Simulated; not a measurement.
# NaI (Fm-3m):H_i (bond centre, by I), thermodynamic levels from a 54-atom cell

Aim: at which Fermi levels does H_i (bond centre, by I) in NaI (Fm-3m) change its charge? The model is a cell of 54 host atoms with 1 H put in.

Program: an electronic-structure code. Level of theory: place-levels on PBEsol runs: charge-transition levels and formation energies with image-charge correction and potential alignment at the atomic sites; PAW set soft_1. Results are calculated unless marked as measured.

## Step 1: Starting point

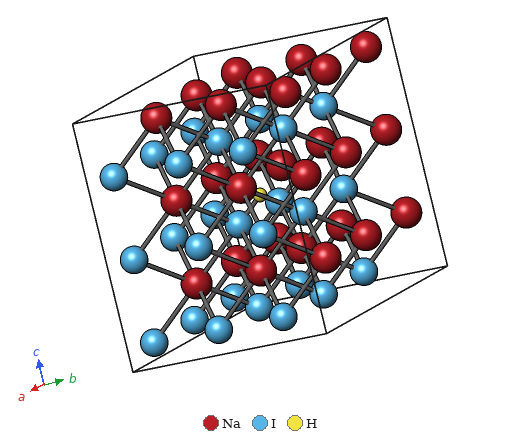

The starting structure, seen slightly off an axis (sodium red, iodine blue, hydrogen yellow).

The cell holds 55 atoms: 27 Na, 27 I and 1 H. Cell: a = 13.582 Å, b = 13.582 Å, c = 13.582 Å, α = 60.0°, β = 60.0°, γ = 60.0°. It derives from NaI (space group Fm-3m). Nearest the centre at fractional (0.417, 0.583, 0.583): H55 at 0.00 Å, I28 at 1.59 Å, Na35 at 1.61 Å, Na51 at 3.58 Å, Na47 at 3.58 Å, Na29 at 3.58 Å, Na33 at 3.58 Å, I16 at 3.58 Å.

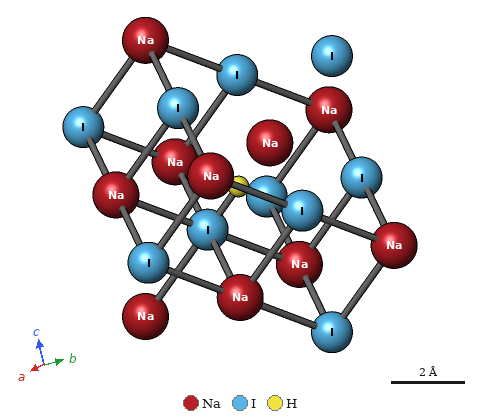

The atoms within 5 Å of the centre. Bonds to atoms that aren't drawn are left out.

Structure file:

```xyz
55
Lattice="0.0000 9.6039 9.6039 9.6039 0.0000 9.6039 9.6039 9.6039 0.0000" Properties=species:S:1:pos:R:3 pbc="T T T"
Na    0.0000    0.0000    0.0000
I     3.2013    3.2013    3.2013
Na    3.2013    3.2013    0.0000
I     6.4026    6.4026    3.2013
Na    6.4026    6.4026    0.0000
I     9.6039    9.6039    3.2013
Na    3.2013    0.0000    3.2013
I     6.4026    3.2013    6.4026
Na    6.4026    3.2013    3.2013
I     9.6039    6.4026    6.4026
Na    9.6039    6.4026    3.2013
I    12.8052    9.6039    6.4026
Na    6.4026    0.0000    6.4026
I     9.6039    3.2013    9.6039
Na    9.6039    3.2013    6.4026
I    12.8052    6.4026    9.6039
Na   12.8052    6.4026    6.4026
I    16.0065    9.6039    9.6039
Na    0.0000    3.2013    3.2013
I     3.2013    6.4026    6.4026
Na    3.2013    6.4026    3.2013
I     6.4026    9.6039    6.4026
Na    6.4026    9.6039    3.2013
I     9.6039   12.8052    6.4026
Na    3.2013    3.2013    6.4026
I     6.4026    6.4026    9.6039
Na    6.4026    6.4026    6.4026
I     9.6039    9.6039    9.6039
Na    9.6039    9.6039    6.4026
I    12.8052   12.8052    9.6039
Na    6.4026    3.2013    9.6039
I     9.6039    6.4026   12.8052
Na    9.6039    6.4026    9.6039
I    12.8052    9.6039   12.8052
Na   12.8052    9.6039    9.6039
I    16.0065   12.8052   12.8052
Na    0.0000    6.4026    6.4026
I     3.2013    9.6039    9.6039
Na    3.2013    9.6039    6.4026
I     6.4026   12.8052    9.6039
Na    6.4026   12.8052    6.4026
I     9.6039   16.0065    9.6039
Na    3.2013    6.4026    9.6039
I     6.4026    9.6039   12.8052
Na    6.4026    9.6039    9.6039
I     9.6039   12.8052   12.8052
Na    9.6039   12.8052    9.6039
I    12.8052   16.0065   12.8052
Na    6.4026    6.4026   12.8052
I     9.6039    9.6039   16.0065
Na    9.6039    9.6039   12.8052
I    12.8052   12.8052   16.0065
Na   12.8052   12.8052   12.8052
I    16.0065   16.0065   16.0065
H    11.1953    9.6039    9.6039
```

Screening for the image-charge correction: ε∞ = 3.48, ε0 = 7.34, from a response run on this crystal (DFPT, PBEsol) at that run's own cell.

The cell's shortest repeat is 13.6 Å.

## Step 2: The runs of each charge state

Levels follow from differences of total energies between charge states, each relaxed by itself.

Random displacements of about 0.05 Å break the site symmetry at the start, so that the relaxation can reach a distorted minimum if there is one. Forces are taken at one point at (¼, ¼, ¼). The cell holds 1 electron more than the neutral one, with a uniform background that keeps it neutral on the whole.

The sampling was tested on the host first: at the k-points planned (1x1x1 shifted 0.25 0.25 0.25) its energy lies 0.013 eV an atom from the dense-mesh value, under the bound of 0.02 eV set for this test; that bounds the host's error, not the defect's.

One of the inputs; charge, spin and start change from state to state.

Contents of qm1.relax/input.yaml:

```yaml
crystal:
  lattice:
    - [0.0, 3.20130261, 3.20130261]
    - [3.20130261, 0.0, 3.20130261]
    - [3.20130261, 3.20130261, 0.0]
  atoms:
    - { symbol: Na, position: [0.0, 0.0, 0.0] }
    - { symbol: I, position: [0.5, 0.5, 0.5] }
  supercell: [3, 3, 3]
  defects:
    - { interstitial: { symbol: H, position: [0.41715, 0.58285, 0.58285] } }
total_charge: -1
basis:
  ecutwfc: 420
  xc_grid: 2
hamiltonian:
  xc: pbesol
  pseudopotentials: { kind: paw, paw: { folder: soft_1 }, xc_functional: pbe }
kpoints:
  mp_grid: { grid: [1, 1, 1], shift: [0.25, 0.25, 0.25] }
scf:
  occupations: { method: fixed }
  max_iter: 80
output:
  forces: true
  charged_corrections: { epsilon: 3.48, static_epsilon: 7.34 }
relax:
  f_tol: 0.02
  max_steps: 80
  random_displacement: { amplitude: 0.05, seed: 871 }
checkpoint:
  write: "../qm1.relax.run"
  compress: false
  write_wavefunctions: true
  write_every: 100000
```

Run with:

```
$ dft run input.yaml --threads 4 --pin off --max-ram 15073MiB --backend cpu --events-out ev --progress --plain --runs-dir out
```

Defect states can disperse in a cell of this size, so the energy is taken again at a 2×2×2 shifted mesh, on the relaxed structure.

The run of this state that the levels use, under PBEsol:

Contents of qm1.point/input.yaml:

```yaml
crystal:
  checkpoint: "../qm1.relax.run"
  host: checkpoint
total_charge: -1
basis:
  ecutwfc: 420
  xc_grid: 2
hamiltonian:
  xc: pbesol
  pseudopotentials: { kind: paw, paw: { folder: soft_1 }, xc_functional: pbe }
kpoints:
  mp_grid: { grid: [2, 2, 2], shift: [0.5, 0.5, 0.5] }
scf:
  occupations: { method: fermi_dirac, width: 0.01 }
  max_iter: 80
output:
  forces: true
  eigenvalues: true
  charged_corrections:
    epsilon: 3.48
    static_epsilon: 7.34
    defect_position: [0.41715, 0.58285, 0.58285]
  eigenstates: { localisation: true }
  populations: true
  band_densities: [{ bands: [v1, v1] }, { bands: [c1, c1] }]
  write_density: true
  write_potential: true
  volumetric_format: npy
checkpoint:
  read: "../qm1.relax.run"
  write: "../qm1.point.run"
  compress: false
  write_wavefunctions: false
  write_every: 100000
```

Relaxations under PBEsol at one point at (¼, ¼, ¼); times on 4 threads of Arm Neoverse V1, shared host:

| charge | moment (μB) | occupations | outcome | steps | largest displacement against the far atoms (Å) | time |
| --- | --- | --- | --- | --- | --- | --- |
| −1 | 0 | fixed | converged | 17 | 2.24 | 8.8 min |
| 0 | 1 | fixed | converged | 18 | 2.27 | 20 min |
| +1 | 0 | fixed | converged | 16 | 1.59 | 8.2 min |

Single points under PBEsol at a 2×2×2 shifted mesh; times on 4 threads of Arm Neoverse V1, shared host:

| charge | moment (μB) | occupations | outcome | time |
| --- | --- | --- | --- | --- |
| −1 | 0 | fermi-dirac | converged | 4.3 min |
| 0 | 1 | fermi-dirac | converged | 9.9 min |
| +1 | 0 | fermi-dirac | converged | 4.1 min |

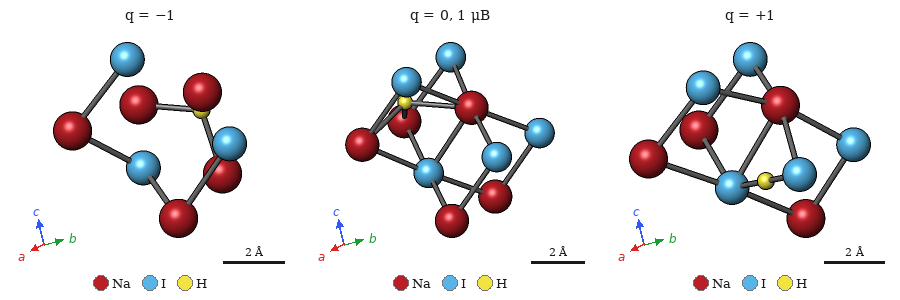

The structures near the centre after relaxation with PBEsol, by charge.

Distances (Å) from H55 to the nearest atoms after relaxation with PBEsol:

| charge | moment (μB) | 1. | 2. | 3. | 4. | 5. | 6. |
| --- | --- | --- | --- | --- | --- | --- | --- |
| −1 | 0 | Na 2.22 | Na 2.24 | Na 2.24 | Na 2.24 | I 3.17 | I 3.18 |
| 0 | 1 | Na 2.65 | Na 2.72 | Na 2.73 | Na 2.73 | I 2.83 | I 2.84 |
| +1 | 0 | I 1.93 | I 1.93 | Na 2.68 | Na 2.68 | I 3.91 | I 3.91 |

## Step 3: Placing the levels, PBEsol

A charged cell interacts with its images and the background, and its potential has another zero than the host's. place-levels removes the first by a point-charge model, screened by the static dielectric constant since the ions have relaxed around the charge, and the second by comparing potentials at atoms far from the defect.

The host is a run of the defect-free crystal in the same cutoffs, grids and k-points, so that basis and sampling errors cancel in part in the differences. The host is run in a cell of 2 atoms on a matching mesh. Its band edges are searched through the zone by a band path, so the gap is smaller than, or equal to, that on the mesh. Chemical potentials are energies per atom of H (H2 molecule), run with the same functional and cutoff.

Contents of levels.point.yaml:

```yaml
host:
  run: host.point.run
states: [qm1.point.run, q0_M1.point.run, qp1.point.run]
geometry_from:
  qm1.point.run: qm1.relax.run
  q0_M1.point.run: q0_M1.relax.run
  qp1.point.run: qp1.relax.run
chemical_potentials:
  H:
    energy: -15.609228
    dataset: "<sha256 of the dataset>"
epsilon: 3.48
static_epsilon: 7.34
vertical:
  - { from: qm1.point.run, to: qm1.point_neutral.run }
  - { from: qp1.point.run, to: qp1.point_neutral.run }
```

Run with:

```
$ dft place-levels levels.point.yaml -- --threads 4 --pin off --max-ram 15073MiB
```

Numbers of over 12 decimals in the logs are rounded to 6 here.

What it wrote:

```text
[... repeated set-up lines and file paths are left out, and long positions are rounded to six places ...]
(+1/0) 2.226 eV above the valence edge, 1.369 eV under the conduction edge; not on the lower envelope
(0/-1) 2.040 eV above the valence edge, 1.555 eV under the conduction edge; not on the lower envelope
(+1/-1) 2.133 eV above the valence edge, 1.462 eV under the conduction edge: charges between them are lowest nowhere
formation energy of charge +1: -0.078 eV with the Fermi level at the valence edge
formation energy of charge 0: +2.148 eV with the Fermi level at the valence edge
formation energy of charge -1: +4.188 eV with the Fermi level at the valence edge
vertical -1 to 0: no energy, since no alignment is typed
  the change from vertical[0].from (qm1.point.run) to vertical[0].to (qm1.point_neutral.run): by its potential at epsilon 3.48 it stands at 0.204 0.536 0.535, with an rms radius of about 1.8 Å (1.0 1.0 1.0 Å across the planes of the cell's vectors); [...]
vertical +1 to 0: no energy, since no alignment is typed
  the change from vertical[1].from (qp1.point.run) to vertical[1].to (qp1.point_neutral.run): by its potential at epsilon 3.48 it stands at 0.498 0.667 0.502, with an rms radius of about 3.6 Å (0.8 3.4 0.8 Å across the planes of the cell's vectors); [...]
  edges by pbesol, gap 3.595 eV; the host is sampled to repeats of 27.16 Å
  the defect's cells are sampled to repeats of 27.16 Å, like sampling
  charge +1: -240609.9914 eV with its correction of +0.243 eV, at epsilon 7.34, aligned at sites: +0.0088 eV, mean over 10 atomic sites at or beyond 6.79 Å from the defect at [0.4172, 0.5829, 0.5829], with +0.000066 for the charge's moments and without [...]
  charge 0: +0.000 eV for its dipole among its images, +0.003 omitted
  charge -1: -240599.2005 eV with its correction of +0.201 eV, at epsilon 7.34, aligned at sites: +0.0334 eV, mean over 10 atomic sites at or beyond 6.79 Å from the defect at [0.4172, 0.5829, 0.5829], with -0.000000 for the charge's moments and without [...]
  of states[2] (qp1.point.run): it parts from the run at its places by a charge that spreads by about 3.4 Å along one vector (1.9 Å or more is wide), by its potential at epsilon 3.48, taken for that of held ions (one typed too small widens it), where the cell [...]
  of states[1] (q0_M1.point.run): its alignment with the host at atomic sites is doubtful: the cell is too small to show whether the defect's potential has decayed: take a larger one
  of states[0] (qm1.point.run): its alignment with the host at atomic sites is doubtful: the cell is too small to show whether the defect's potential has decayed: take a larger one; [...]
  of vertical[0].from (qm1.point.run): its displacements don't fall off away from the defect: farther atoms stand 0.1 Å off the host's places. [...]
  of vertical[0].to (qm1.point_neutral.run): its displacements don't fall off away from the defect: farther atoms stand 0.1 Å off the host's places. [...]
  of vertical[1].from (qp1.point.run): it parts from the run at its places by a charge that spreads by about 3.4 Å along one vector (1.9 Å or more is wide), by its potential at epsilon 3.48, taken for that of held ions (one typed too small widens it), where [...]
  of vertical[1].to (qp1.point_neutral.run): its moments are held at its close (magnetization.spin_locking), by a field of 0.074 eV a Bohr magneton, and its energy and levels are of the state that this holds: a run that lets them go can end lower
```

It took 0.3 s on 4 threads of Arm Neoverse V1, shared host.

Under PBEsol the gap is 3.59 eV, (+1/0) 2.23, (0/−1) 2.04 eV; the steps are inverted, so the lowest state changes at (+1/−1) 2.13 eV.

Levels between the charges placed, in eV above the valence top:

|  | gap (eV) | (+1/0) | (0/−1) |
| --- | --- | --- | --- |
| PBEsol | 3.59 | 2.23 | 2.04 |

Corrections by state:

| charge | moment (μB) | image terms and alignment (eV) | band filling (eV) | ε used | over the lowest of its charge, as the program ranks them, band filling apart (eV) |
| --- | --- | --- | --- | --- | --- |
| +1 | 0.0 | 0.243 | - | 7.34 | 0.000 |
| 0 | 1.0 | 0.000 | - | - | 0.000 |
| −1 | 0.0 | 0.201 | - | 7.34 | 0.000 |

The charged structures listed were also run neutral, and place-levels reads from each pair, by the potential or the spins, how wide the charge is by which they differ; that can be the carrier of either run.

| charge | rms radius (Å) | spread where it is widest against the cell (Å) | wide from (Å) | reading |
| --- | --- | --- | --- | --- |
| +1 | 3.6 | 3.38 | 1.92 | wide |
| −1 | 1.8 | 1.05 | 1.92 | narrow |

The neutral runs of these pairs need not share the spin of the lowest neutral state, and very wide values only mean spread over the cell.

From the program's caveats on the states, each cut to its opening words:

- charge +1: it parts from the run at its places by a charge that spreads by about 3.4 Å along one vector (1.9 Å or more is wide), by its potential at epsilon 3.48, taken [...]
- charge +1, 0 (1 μB), −1: its alignment with the host at atomic sites is doubtful: the cell is too small to show whether the defect's potential has decayed: take a larger one
- charge +1: the far atoms show a dipole or second moment of the defect's charge, for which the correction takes or leaves out 0.064 eV: further moments aren't read, and [...]
- charge −1: its displacements don't fall off away from the defect: farther atoms stand 0.1 Å off the host's places

The host's formation energy from the elements is -1.263 eV per atom; it sets how far the chemical potentials can move.

Limit set by the element alone; other compounds of these elements are not counted. Chemical potentials from the elements' reference states: I 0.00 eV, Na -2.53 eV, H 0.00 eV. Formation energies (I-rich), with the Fermi level at the valence top and at the conduction bottom (gap 3.59 eV):

| charge | at valence top (eV) | at conduction bottom (eV) | correction included (eV) |
| --- | --- | --- | --- |
| +1 | -0.08 | 3.52 | 0.24 |
| 0 | 2.15 | 2.15 | 0.00 |
| −1 | 4.19 | 0.59 | 0.20 |

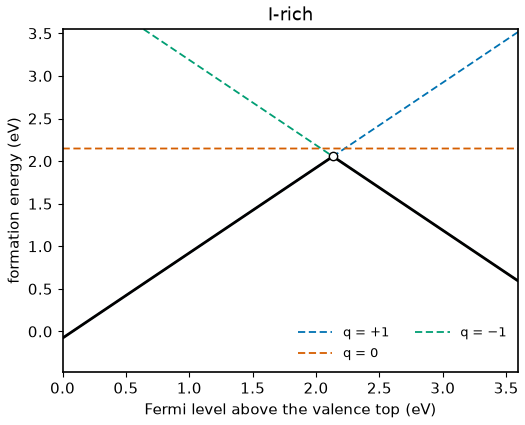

Formation energy against Fermi level; the thick line follows the lowest charge state and circles mark the transition levels.

Limit set by the element alone; other compounds of these elements are not counted. Chemical potentials from the elements' reference states: Na 0.00 eV, I -2.53 eV, H 0.00 eV. Formation energy by charge state (Na-rich; gap 3.59 eV):

| charge | at valence top (eV) | at conduction bottom (eV) | correction included (eV) |
| --- | --- | --- | --- |
| +1 | -0.08 | 3.52 | 0.24 |
| 0 | 2.15 | 2.15 | 0.00 |
| −1 | 4.19 | 0.59 | 0.20 |

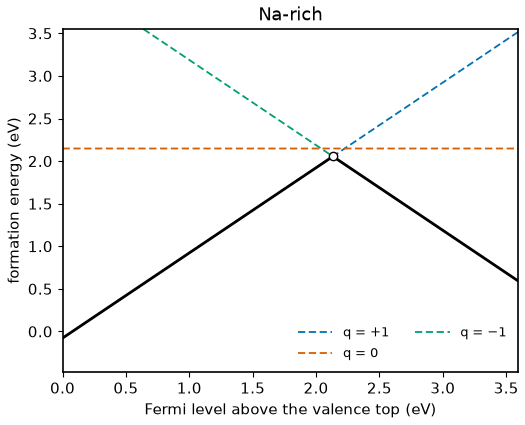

Formation energy against Fermi level; the thick line follows the lowest charge state and circles mark the transition levels.

(Part 1 of 2 ends here.)

[Logs are printed without paths, hosts, clocks, repeated set-up lines and the standing remarks that a program may print on its own settings, such as how far it seeks lower states.]

[Hosts, paths, dates, database ids (printed as entryN), source tags and the programs' standing remarks are cut or masked in the printed files.]

[Where a table of states has a column of steps, it counts the stored structures, which are thinned; the runs took as many ionic steps or more.]

[A defect's name tells the site on which it was built; relaxed atoms can leave that site.]

[For some hosts the program warned that the k-mesh of the response run may be too coarse for force constants and the static dielectric constant; such warnings are not shown here.]
